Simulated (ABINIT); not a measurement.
# Beyond one shot: MoS2 (P6_3/mmc)

Aim: iterate the self-energy on MoS2 (P6_3/mmc) and follow the gap from cycle to cycle.

Calculated with ABINIT 10.8.3; PBE and many-body steps on it, plane waves.

The database entry behind the starting cell differs from later determinations by our own check (about 0.3 % long), so it need not match the best structure at ambient conditions.

## 1. The structure

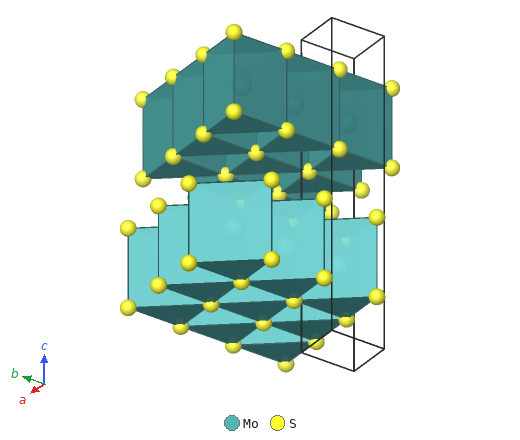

The starting structure, seen from a free direction (molybdenum teal, sulfur yellow). 3×3×1 cells are drawn. Some periodic images of atoms are drawn too.

The cell and positions come from the Crystallography Open Database and are kept as given unless a step says otherwise.

## 2. Empty states on the mesh, 3×3×1 mesh, 116 bands

This step: ABINIT 10.8.3; DFT, PBE, plane waves, norm-conserving pseudopotentials.

The sums over transitions need many empty states on a uniform mesh; this step solves for them.

The input, run.abi:

```
acell 3*1.0 Angstrom
rprim 
  3.169000000004 -0.000000000001 0.000000000000
  -1.584500000001 2.744434504597 0.000000000000
  0.000000000000 0.000000000000 12.324000000000
ntypat 2
znucl 42 16
natom 6
typat 1 1 2 2 2 2
xred 
  0.333333333333 0.666666666667 0.250000000000
  0.666666666667 0.333333333333 0.750000000000
  0.333333333333 0.666666666667 0.623000000000
  0.666666666667 0.333333333333 0.123000000000
  0.333333333333 0.666666666667 0.877000000000
  0.666666666667 0.333333333333 0.377000000000
pp_dirpath "pseudos"
pseudos "Mo.upf, S.upf"
ecut 36
ngkpt 3 3 1
nshiftk 1
shiftk 0 0 0
kptopt 1
chksymbreak 0
iscf -2
irdden 1
istwfk *1
nband 116
nbdbuf 10
tolwfr 1e-09
nstep 60
prtvol 0
indata_prefix "in"
outdata_prefix "out"
tmpdata_prefix "tmp"
```

On the command line:

```
OMP_NUM_THREADS=2 mpirun -n 3 abinit run.abi > log
```

Numbers of over 12 decimals in the logs are rounded to 6 here.

The program printed:

```text
.Version 10.8.3 of ABINIT. v10.8.2 released Aug 2026.

 Symmetries : space group P6_3/m m c (#194); Bravais hP (primitive hexag.)
[... echo of the input left out ...]
== DATASET  1 ==================================================================
-   mpi_nproc: 3, omp_nthreads: 2 (-1 if OMP is not activated)

--- !DatasetInfo
iteration_state: {dtset: 1, }
dimensions: {natom: 6, nkpt: 3, mband: 116, nsppol: 1, nspinor: 1, nspden: 1, mpw: 7476, }
cutoff_energies: {ecut:  36.0, pawecutdg:  -1.0, }
[...]
1.58536    1.59054    1.59666    1.61447    1.61447    1.61766    1.61766    1.65662
   1.65675    1.67831    1.69809    1.69809    1.70997    1.74976    1.74976    1.81118
   1.84363    1.84369    1.84641    1.84838
 prteigrs : prtvol=0 or 1, do not print more k-points.

== END DATASET(S) ==============================================================
================================================================================

 -outvars: echo values of variables after computation  --------
            nband         116
             nkpt           3
          spgroup         194
 [... the other variables as echoed above ...]

 Calculation completed.
```

The job ended after 35 s (3 MPI ranks of Arm Neoverse N1, shared host; peak memory 0.3 GiB; 2.6 min of CPU time).

This step gave:

- gap: 1.052 eV
- k of the valence top: 0, 0, 0
- k of the conduction bottom: 0.3333, 0.3333, 0
- least direct gap: 1.654 eV
- k points computed: 3
- lowest point of the top converged band, above the valence top: 37.23 eV

On this mesh the gap is 1.052 eV.

The density comes from a self-consistent run that is not shown.

## 3. Screening, 3×3×1 mesh, 106 bands, screening to 108.8 eV

The RPA dielectric matrix is built and inverted for each q.

This step: RPA screening on PBE, plane waves, norm-conserving pseudopotentials.

run.abi: that of step 2 with these lines changed.

```diff
@@ -24,10 +24,11 @@
 chksymbreak 0
-iscf -2
-irdden 1
 istwfk *1
-nband 116
-nbdbuf 10
-tolwfr 1e-09
-nstep 60
-prtvol 0
+occopt 1
+irdwfk 1
+optdriver 3
+nband 106
+ecuteps 4
+inclvkb 2
+awtr 1
+symchi 1
 indata_prefix "in"
```

On the command line:

```
OMP_NUM_THREADS=1 mpirun -n 8 abinit run.abi > log
```

The program printed:

```text
.Version 10.8.3 of ABINIT. v10.8.2 released Aug 2026.

 Symmetries : space group P6_3/m m c (#194); Bravais hP (primitive hexag.)
[... echo of the input left out ...]
== DATASET  1 ==================================================================
-   mpi_nproc: 8, omp_nthreads: 1 (-1 if OMP is not activated)

--- !DatasetInfo
iteration_state: {dtset: 1, }
dimensions: {natom: 6, nkpt: 3, mband: 106, nsppol: 1, nspinor: 1, nspden: 1, mpw: 7476, }
cutoff_energies: {ecut:  36.0, pawecutdg:  -1.0, }
electrons: {nelect:   5.20000000E+01, charge:   0.00000000E+00, occopt:   1.00000000E+00, tsmear:   1.00000000E-02, }

 SCREENING: Calculation of the susceptibility and dielectric matrices

 Based on a program developped by R.W. Godby, V. Olevano, G. Onida, and L. Reining.
 Incorporated in ABINIT by V. Olevano, G.-M. Rignanese, and M. Torrent.
.Using double precision arithmetic ; gwpc =  8

[... cell and pseudopotentials left out ...]
--------------------------------------------------------------------------------

 ==== K-mesh for the wavefunctions ====
 Number of points in the irreducible wedge :     3
[... list of points left out ...]
 Together with 24 symmetry operations and time-reversal symmetry
 yields     9 points in the full Brillouin Zone.

 ==== Q-mesh for the screening function ====
 Number of points in the irreducible wedge :     3
[... list of points left out ...]
 Together with 24 symmetry operations and time-reversal symmetry
 yields     9 points in the full Brillouin Zone.

 setmesh: FFT mesh size selected  =    20x   20x   90
          total number of points  =        36000

 vcoul_init : cutoff-mode = AUXILIARY_FUNCTION
 q-points for optical limit:   1
     1)      0.000010    0.000020    0.000030

- screening: taking advantage of time-reversal symmetry
- Maximum band index for partially occupied states nbvw = 26
- Remaining bands to be divided among processors   nbcw = 80
- Number of bands treated by each node ~10

 Number of electrons calculated from density =   52.0000; Expected =   52.0000
 average of density, n =  0.071892
 r_s =    1.4919
 omega_plasma =   25.8640 [eV]

 calculating chi0 at frequencies [eV] :
  1    0.000000E+00    0.000000E+00
  2    0.000000E+00    2.586399E+01

--------------------------------------------------------------------------------
  q-point number  1        q = ( 0.000000, 0.000000, 0.000000) [r.l.u.]
--------------------------------------------------------------------------------
[... chi0 elements left out ...]
 For q-point:  0.000010 0.000020 0.000030
  dielectric constant =  17.3458
  dielectric constant without local fields =  19.5360

  Average fulfillment of the sum rule on Im[epsilon] for q-point    1 :     69.56  [%]
[... wings left out ...]
  q-point number  2        q = ( 0.333333, 0.000000, 0.000000) [r.l.u.]
--------------------------------------------------------------------------------
[... chi0 elements left out ...]
  Average fulfillment of the sum rule on Im[epsilon] for q-point    2 :     64.95  [%]

 [... 1 further q-points ...]
```

Wall time 21 s (8 MPI ranks); peak memory 1.6 GiB.

This step gave:

```
ε∞ with local fields, on this mesh, along the program's q direction : 17.35
the same without local fields                                       : 19.54
plasma frequency                                                    : 25.86 eV
plane waves in the screening matrix                                 : 291
```

Local fields lower ε∞ by 11 %. On a Γ-centred mesh this coarse the value itself is usually too large, while a short band sum pulls it down.

## 4. G0W0

The self-energy is evaluated for the states that the input lists, and the levels follow from it, in one-shot runs by the linearised quasiparticle equation.

This step: G0W0 on PBE, plane waves, norm-conserving pseudopotentials.

run.abi: that of step 3 with these lines changed.

```diff
@@ -27,8 +27,17 @@
 irdwfk 1
-optdriver 3
+optdriver 4
 nband 106
+gwcalctyp 0
+ecutsigx 36
+symsigma 1
+nkptgw 2
+kptgw 
+  0.0000000000 0.0000000000 0.0000000000
+  0.3333333333 0.3333333333 0.0000000000
+bdgw 
+  25 28
+  25 28
 ecuteps 4
-inclvkb 2
-awtr 1
-symchi 1
+irdscr 1
+ppmodel 1
 indata_prefix "in"
```

The program printed:

```text
.Version 10.8.3 of ABINIT. v10.8.2 released Aug 2026.

 Symmetries : space group P6_3/m m c (#194); Bravais hP (primitive hexag.)
[... echo of the input left out ...]
== DATASET  1 ==================================================================
-   mpi_nproc: 8, omp_nthreads: 1 (-1 if OMP is not activated)

--- !DatasetInfo
iteration_state: {dtset: 1, }
dimensions: {natom: 6, nkpt: 3, mband: 106, nsppol: 1, nspinor: 1, nspden: 1, mpw: 7476, }
cutoff_energies: {ecut:  36.0, pawecutdg:  -1.0, }
electrons: {nelect:   5.20000000E+01, charge:   0.00000000E+00, occopt:   1.00000000E+00, tsmear:   1.00000000E-02, }

 SIGMA: Calculation of the GW corrections

 Based on a program developped by R.W. Godby, V. Olevano, G. Onida, and L. Reining.
 Incorporated in ABINIT by V. Olevano, G.-M. Rignanese, and M. Torrent.
.Using double precision arithmetic ; gwpc =  8

[... cell and pseudopotentials left out ...]
--------------------------------------------------------------------------------

 ==== K-mesh for the wavefunctions ====
 Number of points in the irreducible wedge :     3
[... list of points left out ...]
 Together with 24 symmetry operations and time-reversal symmetry
 yields     9 points in the full Brillouin Zone.

 ==== Q-mesh for screening function ====
 Number of points in the irreducible wedge :     3
[... list of points left out ...]
 Together with 24 symmetry operations and time-reversal symmetry
 yields     9 points in the full Brillouin Zone.

 vcoul_init : cutoff-mode = AUXILIARY_FUNCTION
 q-points for optical limit:   1
     1)      0.000010    0.000020    0.000030
 setmesh: FFT mesh size selected  =    32x   32x  128
          total number of points  =       131072

 Number of electrons calculated from density =   52.0000; Expected =   52.0000
 average of density, n =  0.071892
 r_s =    1.4919
 omega_plasma =   25.8640 [eV]

 === KS Band Gaps ===
  >>>> For spin  1
   Minimum direct gap =   1.6539 [eV], located at k-point      :   0.3333  0.3333  0.0000
   Fundamental gap    =   1.0518 [eV], Top of valence bands at :   0.0000  0.0000  0.0000
                                       Bottom of conduction at :   0.3333  0.3333  0.0000
 SIGMA fundamental parameters:
 PLASMON POLE MODEL  1
 number of plane-waves for SigmaX                 7437
 number of plane-waves for SigmaC and W            291
 number of plane-waves for wavefunctions          7437
 number of bands                                   106
 number of independent spin polarizations            1
 number of spinorial components                      1
 number of k-points in IBZ                           3
 number of q-points in IBZ                           3
 number of symmetry operations                      24
 number of k-points in BZ                            9
 number of q-points in BZ                            9
 number of frequencies for dSigma/dE                 9
 frequency step for dSigma/dE [eV]                0.25
 number of omega for Sigma on real axis              0
 max omega for Sigma on real axis  [eV]           0.00
 zcut for avoiding poles [eV]                     0.10

 EPSILON^-1 parameters (SCR file):
 dimension of the eps^-1 matrix on file            291
 dimension of the eps^-1 matrix used               291
 number of plane-waves for wavefunctions          7437
 number of bands                                   106
 number of q-points in IBZ                           3
 number of frequencies                               2
 number of real frequencies                          1
 number of imag frequencies                          1

 matrix elements of self-energy operator (all in [eV])

 Perturbative Calculation

--- !SelfEnergy_ee
iteration_state: {dtset: 1, }
kpoint     : [   0.000,    0.000,    0.000, ]
spin       : 1
KS_gap     :    2.100
QP_gap     :    2.580
Delta_QP_KS:    0.480
data: !SigmaeeData |
     Band     E0 <VxcDFT>   SigX SigC(E0)      Z dSigC/dE  Sig(E)    E-E0       E
       25   7.290 -15.395 -16.765   1.757   0.777  -0.287 -15.094   0.301   7.591
       26   8.434 -16.370 -17.413   1.566   0.774  -0.292 -15.966   0.404   8.839
       27  10.534 -15.683 -10.950  -3.596   0.778  -0.285 -14.798   0.884  11.418
       28  10.534 -15.683 -10.950  -3.596   0.778  -0.285 -14.798   0.884  11.418

--- !SelfEnergy_ee
iteration_state: {dtset: 1, }
kpoint     : [   0.333,    0.333,    0.000, ]
spin       : 1
KS_gap     :    1.654
QP_gap     :    2.306
Delta_QP_KS:    0.652
data: !SigmaeeData |
     Band     E0 <VxcDFT>   SigX SigC(E0)      Z dSigC/dE  Sig(E)    E-E0       E
       25   7.670 -16.196 -17.477   1.792   0.776  -0.288 -15.800   0.397   8.067
       26   7.832 -16.549 -17.783   1.793   0.775  -0.290 -16.116   0.433   8.265
       27   9.486 -17.601 -12.714  -3.484   0.773  -0.293 -16.516   1.085  10.572
       28   9.486 -17.601 -12.714  -3.484   0.773  -0.293 -16.516   1.085  10.572

== END DATASET(S) ==============================================================
================================================================================

 -outvars: echo values of variables after computation  --------
           etotal      0.0000000000E+00
            nband         106
             nkpt           3
          spgroup         194
 [... the other variables as echoed above ...]

 Calculation completed.
```

Elapsed: 9.8 s, on 8 MPI ranks; peak memory 1.1 GiB; 77 s of CPU time.

This step gave:

| Property | Result |
| --- | --- |
| G0W0 gap on the points computed | 1.733 eV |
| starting gap on the mesh | 1.052 eV |
| k of the valence top | 0, 0, 0 |
| k of the conduction bottom | 0.3333, 0.3333, 0 |
| Z at the valence top | 0.774 |
| Z at the conduction bottom | 0.773 |
| least direct G0W0 gap on the computed points | 2.307 eV |

The gap on the mesh goes from 1.05 eV to 1.73 eV, a correction of +0.68 eV.

## 5. QSGW, cycle 1

This step: QSGW on PBE, plane waves, norm-conserving pseudopotentials.

run.abi: that of step 4 with these lines changed.

```diff
@@ -29,12 +29,14 @@
 nband 106
-gwcalctyp 0
+gwcalctyp 28
 ecutsigx 36
-symsigma 1
-nkptgw 2
+symsigma 0
+nkptgw 3
 kptgw 
   0.0000000000 0.0000000000 0.0000000000
+  0.3333333333 0.0000000000 0.0000000000
   0.3333333333 0.3333333333 0.0000000000
 bdgw 
-  25 28
-  25 28
+  13 34
+  13 34
+  13 34
 ecuteps 4
@@ -42,2 +44,3 @@
 ppmodel 1
+rhoqpmix 0.3
 indata_prefix "in"
```

The program printed:

```text
.Version 10.8.3 of ABINIT. v10.8.2 released Aug 2026.

 Symmetries : space group P6_3/m m c (#194); Bravais hP (primitive hexag.)
[... echo of the input left out ...]
== DATASET  1 ==================================================================
-   mpi_nproc: 8, omp_nthreads: 1 (-1 if OMP is not activated)

--- !DatasetInfo
iteration_state: {dtset: 1, }
dimensions: {natom: 6, nkpt: 3, mband: 106, nsppol: 1, nspinor: 1, nspden: 1, mpw: 7476, }
cutoff_energies: {ecut:  36.0, pawecutdg:  -1.0, }
electrons: {nelect:   5.20000000E+01, charge:   0.00000000E+00, occopt:   1.00000000E+00, tsmear:   1.00000000E-02, }

 SIGMA: Calculation of the GW corrections

 Based on a program developped by R.W. Godby, V. Olevano, G. Onida, and L. Reining.
 Incorporated in ABINIT by V. Olevano, G.-M. Rignanese, and M. Torrent.
.Using double precision arithmetic ; gwpc =  8

[... cell and pseudopotentials left out ...]
--------------------------------------------------------------------------------

 ==== K-mesh for the wavefunctions ====
 Number of points in the irreducible wedge :     3
[... list of points left out ...]
 Together with 24 symmetry operations and time-reversal symmetry
 yields     9 points in the full Brillouin Zone.

 ==== Q-mesh for screening function ====
 Number of points in the irreducible wedge :     3
[... list of points left out ...]
 Together with 24 symmetry operations and time-reversal symmetry
 yields     9 points in the full Brillouin Zone.

 vcoul_init : cutoff-mode = AUXILIARY_FUNCTION
 q-points for optical limit:   1
     1)      0.000010    0.000020    0.000030
 setmesh: FFT mesh size selected  =    32x   32x  128
          total number of points  =       131072

 Number of electrons calculated from density =   52.0000; Expected =   52.0000
[...]
--- !SelfEnergy_ee
iteration_state: {dtset: 1, }
kpoint     : [   0.333,    0.000,    0.000, ]
spin       : 1
KS_gap     :    2.933
QP_gap     :    3.721
Delta_QP_KS:    0.788
data: !SigmaeeData |
     Band     E_DFT   <VxcDFT>   E(N-1)  <Hhartree>   SigX  SigC[E(N-1)]    Z     dSigC/dE  Sig[E(N)]  DeltaE  E(N)_pert E(N)_diago
[...]
--- !SelfEnergy_ee
iteration_state: {dtset: 1, }
kpoint     : [   0.333,    0.333,    0.000, ]
spin       : 1
KS_gap     :    1.654
QP_gap     :    2.499
Delta_QP_KS:    0.845
data: !SigmaeeData |
     Band     E_DFT   <VxcDFT>   E(N-1)  <Hhartree>   SigX  SigC[E(N-1)]    Z     dSigC/dE  Sig[E(N)]  DeltaE  E(N)_pert E(N)_diago
[...]
33    12.655   -17.759    12.655    30.414   -11.665    -4.591     1.000     0.000   -16.256     1.504    14.159    14.188
       34    12.655   -17.759    12.655    30.414   -11.665    -4.591     1.000     0.000   -16.255     1.504    14.159    14.188

 New Fermi energy :        3.651858E-01 Ha ,    9.937213E+00 eV

 === QP Band Gaps ===
  >>>> For spin  1
   Minimum direct gap =   2.5016 [eV], located at k-point      :   0.3333  0.3333  0.0000
   Fundamental gap    =   1.9220 [eV], Top of valence bands at :   0.0000  0.0000  0.0000
                                       Bottom of conduction at :   0.3333  0.3333  0.0000

 writing QP data on file : out_QPS

 Convergence of QP corrections
 >>>>> For spin  1 <<<<<
.  kptgw no:  1; Maximum DeltaE = (   0.299   0.000) for band index: 16
.  kptgw no:  2; Maximum DeltaE = (   0.093   0.000) for band index: 22
.  kptgw no:  3; Maximum DeltaE = (  -0.269  -0.000) for band index: 22

== END DATASET(S) ==============================================================
================================================================================

 -outvars: echo values of variables after computation  --------
           etotal      0.0000000000E+00
            nband         106
             nkpt           3
          spgroup         194
 [... the other variables as echoed above ...]

 Calculation completed.
```

Wall time 41 s (8 MPI ranks); peak memory 2.5 GiB; 5.4 min of CPU time.

This step gave:

```yaml
quasiparticle_gap_on_the_points_computed: 1.922 eV
gap_of_the_density_functional_on_the_mesh: 1.052 eV
k_of_the_valence_top: 0, 0, 0
k_of_the_conduction_bottom: 0.3333, 0.3333, 0
z_at_the_valence_top: 1
z_at_the_conduction_bottom: 1
least_direct_quasiparticle_gap_on_the_computed_points: 2.501 eV
```

Against G0W0 in ABINIT (3×3×1 mesh, 106 bands, screening to 108.8 eV, Godby-Needs plasmon pole), the gap moves by +0.189 eV.

(Continued in part 2 of 4.)

[Paths, hosts, dates, memory and timing lines, banners, echoed tables and standing remarks are left out of the program output.]

[Logs are printed without paths, hosts, clocks, repeated set-up lines and the standing remarks that a program may print on its own settings, such as how far it seeks lower states.]

[Runs of the session that timed out or met a known fault of the program may be left out.]

[Hosts, paths, dates, database ids (printed as entryN), source tags and the programs' standing remarks are cut or masked in the printed files.]

[G0W0 gaps are taken among the corrected bands and points alone; a level outside them can change the order at an edge.]

[Where the unnamed code stands beside ABINIT at settings called matched, ABINIT's density can come from a denser mesh and the files from another edition; pairs whose starting gaps differed by over 0.03 eV were left out, so agreement reads better than it is.]
